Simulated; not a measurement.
**SiC: single-point calculation**

System: SiC (F-43m, 2 atoms in the cell).
Method: DFT PBE, scalar-relativistic, plane waves, PAW, no spin polarisation.

The structure derives from an entry of the Crystallography Open Database. It belongs to a series of runs on one base structure; here: bands on a fine mesh, Fermi surface. Figures and captions count atoms from 1; the log counts them from 0 in places.

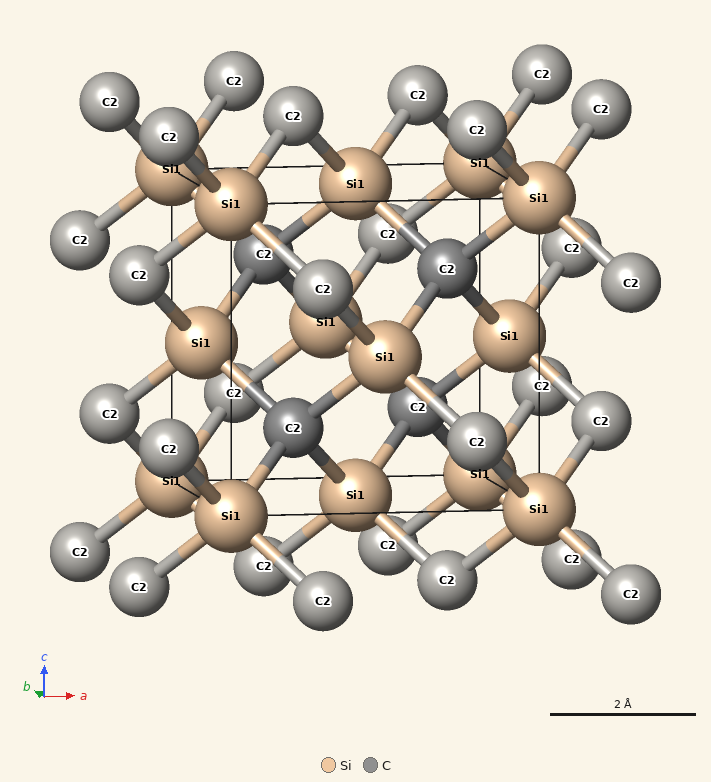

Figure 1. The structure as given in the input (ball-and-stick view of the cell 4 times as large as that of the calculation, set on its symmetry axes, seen slightly off an axis; neighbours outside the cell are drawn fainter; atoms are numbered from 1 in the order of the input). Near neighbours in the crystal (not all of them lie inside the picture): Si has 4 C at 1.88 Å; C has 4 Si at 1.88 Å.

## Input
```yaml
crystal:
  lattice:
    - [0.0, 2.1739983056, 2.1739983056]
    - [2.1739983056, 0.0, 2.1739983056]
    - [2.1739983056, 2.1739983056, 0.0]
  atoms:
    - { symbol: Si, position: [0.0, 0.0, 0.0] }
    - { symbol: C, position: [0.75, 0.75, 0.75] }
basis:
  ecutwfc: 420
  ecutrho_ratio: 4
kpoints:
  mp_grid: { grid: [14, 14, 14] }
hamiltonian:
  xc: pbe
scf:
  occupations: { method: gaussian, width: 0.05 }
output:
  forces: true
  stress: true
  eigenvalues: true
  eigenstates:
    nscf_kmesh: { grid: [24, 24, 24] }
    de_dk: true
    e_range: [-2.5, 3.853415073915]
  write_density: true
  write_potential: true
  elf: true
  volumetric_format: npy
```

Launched with:
```bash
dft run input.yaml --threads 4 --pin off --max-ram 9216MiB --backend cpu --events-out ev --progress --plain --runs-dir out
```

## Output
```
Engine: dft, x86_64-unknown-linux-gnu
Pseudopotentials: kind: paw
Pseudopotential: Si, paw, valence charge 4, recommended cutoff 420 eV (normal), Si.paw
Pseudopotential: C, paw, valence charge 4, recommended cutoff 420 eV (normal), C.paw
Functional definition: PBE
  parameter kappa = 0.804
  parameter beta = 0.06672455060314922
  exchange = pbe_x(kappa = kappa, mu = beta*pi^2/3)
  correlation = pbe_c(beta = beta)
Crystal: 2 atoms, lattice volume = 20.550 Å³
Basis set: ecut = 420 eV, 411 PW (Γ), exchange–correlation on 48×48×48 points (8 copies of the dense FFT grid, shifted against one another)
Bands: 8, of which v1, the nominal top of the filled ones, is band 4 counted from 1 (3 counted from 0)
Symmetry: 24 space group operations
Space group: F-43m (ITA 216), of the structure as read, at distance tolerance 2.7e-5 Å
k-points: 104 of 2744 (time reversal used)
Non-local potential: Si, projectors of the file, l = 0: 2, l = 1: 2, l = 2: 2
Non-local potential: C, projectors of the file, l = 0: 2, l = 1: 2, l = 2: 1
PAW form: soft (Blöchl's): semilocal exchange-correlation on the pseudo side does not see the compensation charge
PAW one-centre angular grid: Si, 110 points (default); XC on 64 Gauss nodes
PAW one-centre angular grid: C, 110 points (default); XC on 64 Gauss nodes
Initial density: superposition of atomic densities (neutral atoms: chi_scale 0, normalization atom), corrected by the library's trained network
Initial wavefunctions: pseudopotential atomic-orbital guess
Functional: x = pbe(κ = 0.804, μ = 0.2195149727645171), c = pbe(β = 0.06672455060314922)
SCF iter   1: F=—  HF=-887.153546 eV  |F-HF|=—  |Δ(HF+E_count)|=         —  Δρ=2.20e-3  dr2=1.01e-3  ethr=1.77e-3  ⟨swp⟩=5.5  Hψ=6809  notcnv=0
preconditioner: auto → none  [insulator: Δε(μ)=1.331 eV  Ē_g=14.103 eV  σ=0.050 eV  W_gap=1.00  n_scr=0 (ndim 8)  ℏωp=23.2 eV  f_vac=0.000  D(μ)=0.00/eV (n_scr^D=0)  ε∞_Penn≈3.7]
SCF iter   2: F=—  HF=-887.153512 eV  |F-HF|=—  |Δ(HF+E_count)|=   3.42e-5  Δρ=8.21e-4  dr2=8.32e-5  ethr=1.26e-5  ⟨swp⟩=2.1  Hψ=1963  notcnv=0
SCF iter   3: F=—  HF=-887.153527 eV  |F-HF|=—  |Δ(HF+E_count)|=   1.52e-5  Δρ=3.59e-4  dr2=6.49e-6  ethr=1.04e-6  ⟨swp⟩=2.7  Hψ=1234  notcnv=0
SCF iter   4: F=—  HF=-887.153552 eV  |F-HF|=—  |Δ(HF+E_count)|=   2.49e-5  Δρ=3.95e-5  dr2=2.74e-7  ethr=8.11e-8  ⟨swp⟩=2.1  Hψ=1219  notcnv=0
SCF iter   5: F=—  HF=-887.153552 eV  |F-HF|=—  |Δ(HF+E_count)|=   4.35e-7  Δρ=3.11e-6  dr2=1.43e-9  ethr=3.42e-9  ⟨swp⟩=2.1  Hψ=1234  notcnv=0
SCF iter   6: F=—  HF=-887.153552 eV  |F-HF|=—  |Δ(HF+E_count)|=   1.25e-9  Δρ=4.78e-7  dr2=3.13e-11  ethr=1.79e-11  ⟨swp⟩=2.5  Hψ=1254  notcnv=0
SCF iter   7: F=-887.153552 eV  HF=-887.153552 eV  |F-HF|=1.14e-13  |Δ(HF+E_count)|=  5.45e-11  Δρ=3.41e-8  dr2=1.31e-13  ethr=1.00e-12  ⟨swp⟩=5.1  Hψ=2928  notcnv=0
SCF 1 converged in 7 iterations: F = -887.153552 eV  dr2 = 1.31e-13
  greatest PAW one-centre occupation: 0.646 electrons in one spin orbital (limit 2), on the C atom at site 1 (counted from 0), in its partial waves of l = 0
NSCF: frozen V_eff on 413 k-points
SCF converged after 7 iterations
Free energy (F): -887.153552 eV
Harris-Foulkes:  -887.153552 eV  (|F-HF|=1.14e-13)
Internal energy: -887.153552 eV  (E = F + TS)
E sigma→0 (E₀):  -887.153552 eV
Fermi energy:    10.243104 eV
--- Per-component energies (eV) ---
  E_band       = 29.246293
  E_kinetic    = 136.097556
  E_local      = -103.987602  (includes V_loc(G=0)·N_el)
  E_nonlocal   = 51.937774
  E_hartree    = 31.988820
  E_xc         = -105.627033
  E_vxc        = -109.530919  (∫ρ·V_xc dr)
  E_paw        = -612.124101  (= ΣΔE_a)
  E_vpaw       = -9.248168  (= ΣTr[D̂ρ^β])
  E_aug_tail   = 0.000014  (compensation charges beyond the density's cutoff)
  E_ewald      = -285.438979
  E_smearing   = -0.000000  (= −TS)
  E_closure    = 0.000000  (closes the sum)
  Σ components = -887.153552   (vs F -887.153552, Δ=0.00e0)
--- Forces (eV/Å), atoms counted from 1 ---
  atom   1  Si    -0.00000000     0.00000000    -0.00000000
  atom   2  C      0.00000000    -0.00000000     0.00000000
  max |Σ_I F_I| component: 1.11e-16 eV/Å
--- Stress (GPa, compression-positive) ---
        4.843635       0.000000      -0.000000
        0.000000       4.843635       0.000000
       -0.000000       0.000000       4.843635
  P = ⅓ Tr σ = 4.8436 GPa (48.436 kbar)
--- Band table (eV; the first three rows and the last of 104) ---
  k-point 0: bands = ["-5.8916", "9.5664", "9.5664", "9.5664", "15.8606", "16.9242", "16.9242", "16.9242"]
  k-point 1: bands = ["-5.7912", "9.0193", "9.4957", "9.4957", "16.0653", "17.0184", "17.0568", "17.0568"]
  k-point 2: bands = ["-5.4921", "7.7110", "9.3122", "9.3122", "16.0484", "17.3523", "17.3523", "17.6692"]
  k-point 103: bands = ["-0.6188", "2.4720", "4.6518", "4.9142", "14.4991", "18.1028", "19.3791", "20.3798"]
--- Fermi surface from the table of eigenstates not read: on its mesh, or on one of the eight of every second point, the electrons fill whole bands (an insulator's do; a metal wants a denser output.eigenstates.nscf_kmesh) ---
```

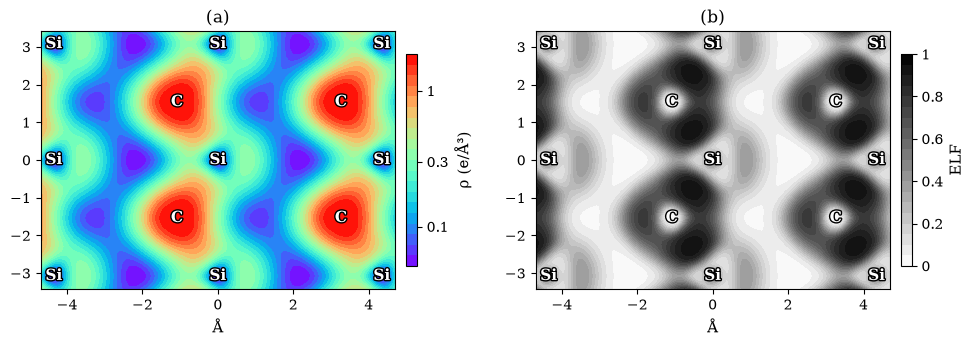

Figure 2. (a) valence electron density; (b) electron localisation function on the (110) plane of the conventional cell. The section cuts through Si and C sites. Si–C (1.88 Å): the density is about 0.89 e/Å³ at the midpoint; the ELF peaks at about 0.95 between the atoms, which marks a shared electron pair. Away from the nuclei the density in this plane falls to 0.05 e/Å³ at its lowest. The fields are those of the smooth PAW valence density.

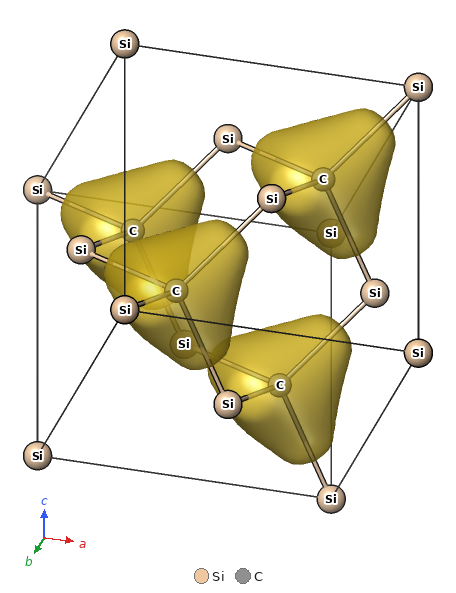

Figure 3. Isosurface of the valence charge density (pseudo) at 0.6 e/Å³ (yellow), seen at an oblique angle. Sticks mark near contacts. The outline is the cell set on symmetry axes. At this value the density breaks into separate islands; it holds about 45 % of the electrons treated as valence. On the grid the lowest density along these lines, outside the cores, is 0.71 e/Å³ (Si–C, 1.88 Å).

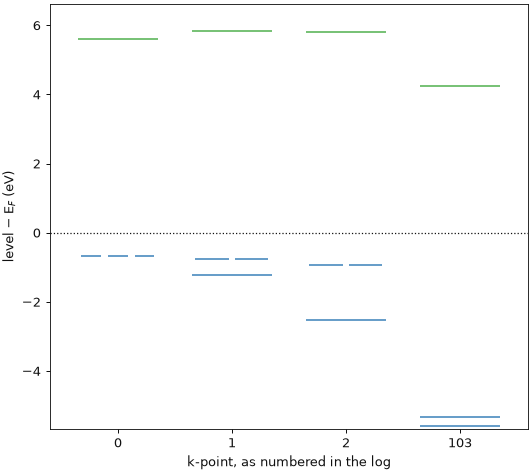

Figure 4. Kohn–Sham levels near the Fermi level (dotted) at the few k-points that the log prints; levels within 0.02 eV of each other stand side by side. Among these points the highest filled and lowest empty levels are 4.93 eV apart; the gap on the full mesh, 1.35 eV, has an edge at a point that isn't printed.

## Summary

```tsv
quantity	value
outcome	converged
space group (tolerance 0.01 Å)	F-43m (216)
electrons treated	8
free energy	−887.1536 eV
Fermi energy	10.243 eV
gap on the k-point mesh	1.35 eV
pressure	4.84 GPa
largest force (length of the vector)	under 0.001 eV/Å
hardware	4 threads of Intel Xeon @ 2.50GHz (Skylake/Cascade Lake), 64 GiB of memory available, shared host
wall time	2.4 s (CPU time 7.9 s)
peak memory	0.38 GiB
```
